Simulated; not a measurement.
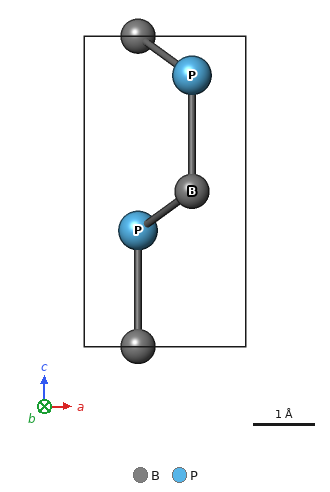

**Figure 1.** The starting structure (ball-and-stick view of the cell of the calculation, along the b axis).

Geometry relaxation, with input and output: BP

System: BP (P6₃mc, 4 atoms in the cell).
Method: DFT LDA, scalar-relativistic, plane waves, PAW, no spin polarisation.

The structure derives from a Materials Project entry. It belongs to a series of runs on one base structure; here: relaxed again at 8 GPa on a finer mesh.

Input file:
```yaml
crystal:
  lattice:
    - [3.113791668, 0.0, 0.0]
    - [-1.556895834, 2.6966226866, 0.0]
    - [0.0, 0.0, 5.1704183772]
  atoms:
    - { symbol: B, position: [0.6666666667, 0.3333333333, 0.5006221136] }
    - { symbol: B, position: [0.3333333333, 0.6666666667, 0.0006221136] }
    - { symbol: P, position: [0.6666666667, 0.3333333333, 0.8743778864] }
    - { symbol: P, position: [0.3333333333, 0.6666666667, 0.3743778864] }
basis:
  ecutwfc: 420
kpoints:
  mp_grid: { grid: [12, 12, 8] }
hamiltonian:
  xc: lda
scf:
  occupations: { method: fixed }
output:
  forces: true
  stress: true
  eigenvalues: true
  write_density: true
  write_potential: true
  elf: true
  volumetric_format: npy
relax:
  adjacent_minimum: "off"
  f_tol: 0.001
  max_steps: 60
  cell: { stress_tol: 0.02, p_target: 8.0 }
```

Run on 1 thread of Intel Xeon (Sapphire Rapids), 64 GiB of memory available, shared host.

Launched with:
```bash
dft run input.yaml --threads 1 --pin off --max-ram 3072MiB --backend cpu --events-out ev --progress --plain --runs-dir out
```

Output:
```
Engine: dft, x86_64-unknown-linux-gnu
Pseudopotentials: kind: paw
Pseudopotential: B, paw, valence charge 3, recommended cutoff 420 eV (normal), B.paw
Pseudopotential: P, paw, valence charge 5, recommended cutoff 420 eV (normal), P.paw
Functional definition: SPW92
  exchange = slater_x
  correlation = pw_c
Crystal: 4 atoms, lattice volume = 43.415 Å³
Basis set: ecut = 420 eV, 833 PW (Γ)
Bands: 12, of which v1, the nominal top of the filled ones, is band 8 counted from 1 (7 counted from 0)
Symmetry: 12 space group operations
Space group: P63mc (ITA 186), of the structure as read, at distance tolerance 3.5e-5 Å
k-points: 95 of 1152 (time reversal used)
Non-local potential: B, projectors of the file, l = 0: 2, l = 1: 2, l = 2: 1
Non-local potential: P, projectors of the file, l = 0: 2, l = 1: 2, l = 2: 2
PAW form: soft (Blöchl's): semilocal exchange-correlation on the pseudo side does not see the compensation charge
PAW frozen core: B, regenerated for the run's functional, and the local potential with it (the file was generated under x = pbe(κ = 0.804, μ = 0.2195149727645171), c = pbe(β = 0.06672455060314922))
PAW frozen core: P, regenerated for the run's functional, and the local potential with it (the file was generated under x = pbe(κ = 0.804, μ = 0.2195149727645171), c = pbe(β = 0.06672455060314922))
PAW one-centre angular grid: B, 110 points (default); XC on 64 Gauss nodes
PAW one-centre angular grid: P, 110 points (default); XC on 64 Gauss nodes
Initial density: superposition of atomic densities (neutral atoms: chi_scale 0, normalization atom), corrected by the library's trained network
Initial wavefunctions: pseudopotential atomic-orbital guess
Functional: x = slater, c = lda
SCF iter   1: F=—  HF=-1753.193805 eV  |F-HF|=—  |Δ(HF+E_count)|=         —  Δρ=5.31e-3  dr2=8.21e-3  ethr=1.77e-3  ⟨swp⟩=4.6  Hψ=6611  notcnv=0  defer=170
preconditioner: auto → none  [insulator: Δε(μ)=0.581 eV  Ē_g=11.029 eV  n_scr=2 (ndim 8)  ℏωp=22.5 eV  f_vac=0.000  ε∞_Penn≈5.2]
SCF iter   2: F=—  HF=-1753.192285 eV  |F-HF|=—  |Δ(HF+E_count)|=   1.52e-3  Δρ=2.32e-3  dr2=1.15e-3  ethr=5.13e-5  ⟨swp⟩=3.0  Hψ=2812  notcnv=0  defer=186
SCF iter   3: F=—  HF=-1753.192057 eV  |F-HF|=—  |Δ(HF+E_count)|=   2.28e-4  Δρ=9.38e-4  dr2=1.79e-4  ethr=7.18e-6  ⟨swp⟩=2.9  Hψ=1927  notcnv=0  defer=186
SCF iter   4: F=—  HF=-1753.192027 eV  |F-HF|=—  |Δ(HF+E_count)|=   2.99e-5  Δρ=6.10e-5  dr2=1.40e-6  ethr=1.12e-6  ⟨swp⟩=1.0  Hψ=1140  notcnv=0  defer=150
SCF iter   5: F=—  HF=-1753.192028 eV  |F-HF|=—  |Δ(HF+E_count)|=   6.42e-7  Δρ=1.40e-5  dr2=3.31e-8  ethr=8.74e-9  ⟨swp⟩=2.0  Hψ=1898  notcnv=0  defer=107
SCF iter   6: F=-1753.192028 eV  HF=-1753.192028 eV  |F-HF|=2.11e-9  |Δ(HF+E_count)|=   2.15e-9  Δρ=2.92e-6  dr2=3.17e-9  ethr=2.07e-10  ⟨swp⟩=9.2  Hψ=9591  notcnv=0
SCF 1 converged in 6 iterations: F = -1753.192028 eV  dr2 = 3.17e-9
  greatest PAW one-centre occupation: 0.775 electrons in one spin orbital (limit 2), on the P atom at site 3 (counted from 0), in its partial waves of l = 0
relax step   1: F+E_penalty+E_count = -1753.19202800 eV  Δ(F+E_penalty+E_count) = +0.000e0 eV  max|allowed force component| = 2.115e-5 eV/Å  Δτ_max = 0.0000 Å  P = +7.999 GPa  Ω = 43.415 Å³  (6 SCF iters, dr2 threshold 1.00e-7 eV, accepted)
Initial density: handed on by an earlier stage of this run
Initial wavefunctions: pseudopotential atomic-orbital guess (no wavefunctions were taken with the density)
iter 1 solved again at ethr=3.93e-7 eV; its pass at ethr=3.10e-3 eV (dr2=6.29e-5 eV) is discarded
SCF iter   1: F=—  HF=-1753.192028 eV  |F-HF|=—  |Δ(HF+E_count)|=         —  Δρ=2.64e-6  dr2=2.23e-9  ethr=3.93e-7  ⟨swp⟩=3.0  Hψ=9696  notcnv=0  defer=185
eigensolver tolerance schedule: the retry pair's looser diagonalisation over-reported the residual by 28193.13 of it (diagonalisation noise at an unbounded share of the residual, at the tolerance the schedule requests for it); recorded, not acted on — ethr = c·dr2/N_el stays at c = 1.0e-1
preconditioner: auto → none  [insulator: Δε(μ)=0.587 eV  Ē_g=11.033 eV  n_scr=2 (ndim 8)  ℏωp=22.5 eV  f_vac=0.000  ε∞_Penn≈5.2]
SCF iter   2: F=—  HF=-1753.192028 eV  |F-HF|=—  |Δ(HF+E_count)|=   4.18e-7  Δρ=1.09e-6  dr2=3.37e-10  ethr=1.39e-11  ⟨swp⟩=3.0  Hψ=2405  notcnv=0  defer=173
SCF iter   3: F=—  HF=-1753.192028 eV  |F-HF|=—  |Δ(HF+E_count)|=  9.71e-11  Δρ=2.46e-7  dr2=1.34e-11  ethr=2.11e-12  ⟨swp⟩=2.7  Hψ=1927  notcnv=0  defer=173
SCF iter   4: F=-1753.192028 eV  HF=-1753.192028 eV  |F-HF|=6.82e-13  |Δ(HF+E_count)|=  4.55e-12  Δρ=8.44e-8  dr2=2.03e-12  ethr=1.00e-12  ⟨swp⟩=9.5  Hψ=7530  notcnv=0
SCF 2 converged in 4 iterations: F = -1753.192028 eV  dr2 = 2.03e-12
  greatest PAW one-centre occupation: 0.775 electrons in one spin orbital (limit 2), on the P atom at site 2 (counted from 0), in its partial waves of l = 0
relax step   2: F+E_penalty+E_count = -1753.19202800 eV  Δ(F+E_penalty+E_count) = -1.012e-9 eV  max|allowed force component| = 1.066e-5 eV/Å  Δτ_max = 0.0000 Å  P = +8.000 GPa  Ω = 43.415 Å³  stress off target by 1.19e-3 GPa  SCF on the basis re-selected at this cell (its energy is not comparable with the rows above)  (4 SCF iters)
```

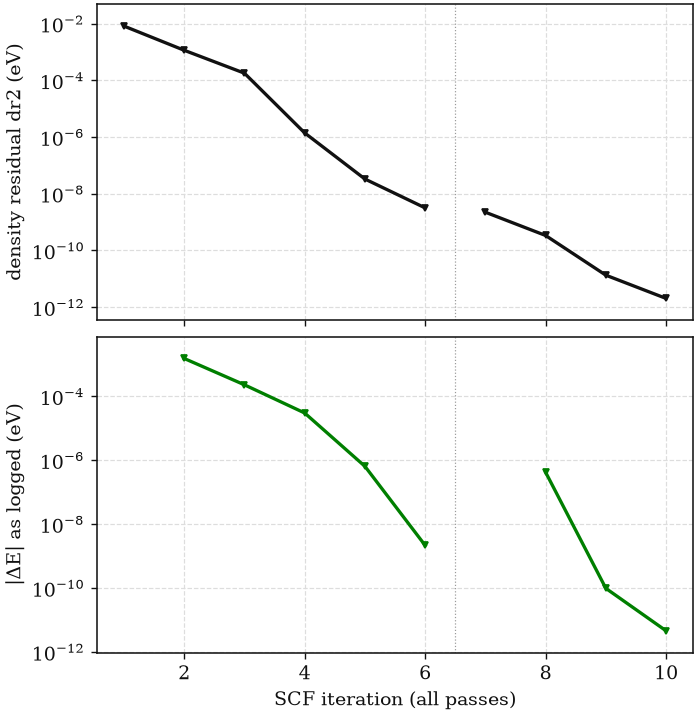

**Figure 2.** Convergence of the self-consistent field: density residual dr2 and size of the energy change against the SCF iteration. The dotted lines part the SCF passes of the relaxation: geometry steps, rejected trials and re-solves on a re-selected basis. The passes take 6 and 4 iterations.

```
basis re-selected at this cell: Δ(F+E_penalty+E_count) = -1.012e-9 eV, ΔP = +0.000 GPa vs the last step (what re-selecting the basis moved, of the pressure what is left beyond the Pulay correction that the steps carried, after the strain that the cell walked since its last selection, with what the two solves' SCF thresholds leave and, on support functions, any second-order correction that the steps lacked; it is no measure of the basis error at this ecutwfc). This SCF's stress stands 1.19e-3 GPa from its target on what of the cell is left free (relax.cell.stress_tol is 2.00e-2 GPa) and its largest allowed force component is 1.07e-5 eV/Å (relax.f_tol is 1.00e-3 eV/Å): within both
SCF converged after 4 iterations
Free energy (F): -1753.192028 eV
Harris-Foulkes:  -1753.192028 eV  (|F-HF|=6.82e-13)
Internal energy: -1753.192028 eV  (E = F + TS)
E sigma→0 (E₀):  -1753.192028 eV
Fermi energy:    10.428287 eV
--- Per-component energies (eV) ---
  E_band       = 53.294695
  E_kinetic    = 251.679145
  E_local      = -131.245234  (includes V_loc(G=0)·N_el)
  E_nonlocal   = 94.903434
  E_hartree    = 32.832198
  E_xc         = -191.408430
  E_vxc        = -204.418253  (∫ρ·V_xc dr)
  E_paw        = -1225.820329  (= ΣΔE_a)
  E_vpaw       = -23.288792  (= ΣTr[D̂ρ^β])
  E_aug_tail   = -0.000001  (compensation charges beyond the density's cutoff)
  E_ewald      = -584.459182
  E_core_change = 0.326372  (= ΣΔE_core)
  E_smearing   = -0.000000  (= −TS)
  E_closure    = 0.000000  (closes the sum)
  Σ components = -1753.192028   (vs F -1753.192028, Δ=0.00e0)
--- Forces (eV/Å), atoms counted from 1 ---
  atom   1  B      0.00000000     0.00000000    -0.00001030
  atom   2  B      0.00000000    -0.00000000    -0.00001030
  atom   3  P     -0.00000000     0.00000000     0.00001103
  atom   4  P     -0.00000000    -0.00000000     0.00001103
  max |Σ_I F_I| component: 1.47e-6 eV/Å
--- Stress (GPa, compression-positive) ---
        7.998935       0.000000      -0.000000
       -0.000000       7.998935       0.000000
        0.000000       0.000000       8.001189
  P = ⅓ Tr σ = 7.9997 GPa (79.997 kbar)
--- Band table (eV; the first three rows and the last of 95) ---
  k-point 0: bands = ["-5.9926", "-2.4893", "0.5067", "8.1913", "8.1913", "9.9159", "10.4283", "10.4283", "13.1773", "13.1773", "13.6763", "14.0058"]
  k-point 1: bands = ["-5.9196", "-2.8344", "0.9844", "8.2493", "8.2493", "9.3265", "10.2835", "10.2835", "13.3079", "13.3079", "13.9380", "14.0360"]
  k-point 2: bands = ["-5.7015", "-3.5227", "2.0677", "8.0185", "8.4212", "8.4212", "9.9278", "9.9278", "13.6421", "13.6421", "14.1220", "14.2978"]
  k-point 94: bands = ["-0.9646", "-0.9646", "1.3792", "1.3792", "3.4239", "3.4239", "7.3954", "7.3954", "13.6640", "13.6640", "15.1244", "15.1244"]
--- Relaxed structure (1 steps of the walk, 1 accepted, 1 SCFs on fresh bases) ---
  F+E_penalty+E_count = -1753.19202800 eV   max|allowed force component| = 1.066e-5 eV/Å   (the final SCF, on the basis selected at the relaxed cell)
  cell:  # Å, volume = 43.4146 Å³
    - [3.1137916680113618, 0.0, 0.0]
    - [-1.5568958340056809, 2.6966226865901604, 0.0]
    - [0.0, 0.0, 5.1704183772]
  atoms:
    - { symbol: B, position: [0.6666666666666666, 0.33333333333333326, 0.5006221136] }
    - { symbol: B, position: [0.33333333333333326, 0.6666666666666665, 0.0006221135999999999] }
    - { symbol: P, position: [0.6666666666666666, 0.33333333333333326, 0.8743778864] }
    - { symbol: P, position: [0.33333333333333326, 0.6666666666666665, 0.3743778864] }
```

Trajectory as extended XYZ (Å, eV, eV/Å), 2 frames, from step=1 to step=2:
```
4
Lattice="3.1138 0.0000 0.0000 -1.5569 2.6966 0.0000 0.0000 0.0000 5.1704" Properties=species:S:1:pos:R:3:forces:R:3 step=1 energy=-1753.19203 pressure_GPa=8.00
B     1.5569    0.8989    2.5884    0.0000   0.0000   0.0000
B     0.0000    1.7977    0.0032    0.0000   0.0000   0.0000
P     1.5569    0.8989    4.5209    0.0000   0.0000   0.0000
P     0.0000    1.7977    1.9357    0.0000   0.0000   0.0000
4
Lattice="3.1138 0.0000 0.0000 -1.5569 2.6966 0.0000 0.0000 0.0000 5.1704" Properties=species:S:1:pos:R:3:forces:R:3 step=2 energy=-1753.19203 pressure_GPa=8.00
B     1.5569    0.8989    2.5884    0.0000   0.0000   0.0000
B     0.0000    1.7977    0.0032    0.0000   0.0000   0.0000
P     1.5569    0.8989    4.5209    0.0000   0.0000   0.0000
P     0.0000    1.7977    1.9357    0.0000   0.0000   0.0000
```

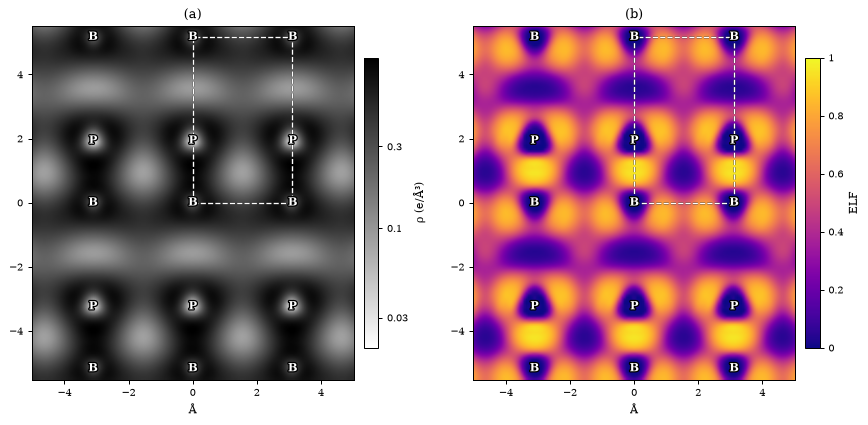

**Figure 3.** (a) valence charge density (pseudo); (b) electron localisation function on the (010) plane of the conventional cell. The section cuts through B and P sites. Away from the nuclei the density in this plane falls to 0.09 e/Å³ at its lowest. In a PAW calculation such maps are meaningful between the atoms, not at the nuclei.

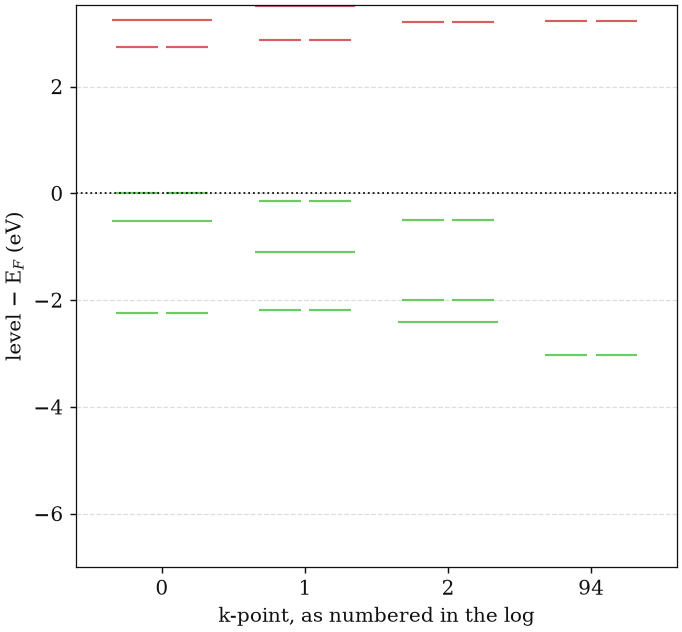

**Figure 4.** Kohn–Sham levels near the Fermi level (dotted) at the few k-points that the log prints; levels within 0.02 eV of each other stand side by side. Among these points the highest filled and lowest empty levels are 2.75 eV apart; the gap on the full mesh, 0.59 eV, has an edge at a point that isn't printed.

Key numbers:

| quantity | value |
| --- | --- |
| outcome | converged |
| space group (tolerance 0.01 Å) | P6₃mc (186) |
| electrons treated | 16 |
| free energy | −1753.1920 eV |
| Fermi energy | 10.428 eV |
| gap on the k-point mesh | 0.59 eV |
| pressure | 8.00 GPa |
| final volume | 43.41 Å³ |
| largest force (length of the vector) at the end | under 0.001 eV/Å |
| final cell | a = 3.114 Å, b = 3.114 Å, c = 5.170 Å, α = 90.00°, β = 90.00°, γ = 120.00° |
| wall time | 8.7 s |
| peak memory | 0.41 GiB |

Notes:

The cell was relaxed to the target pressure of the input; what is minimised is then the enthalpy E + pV.
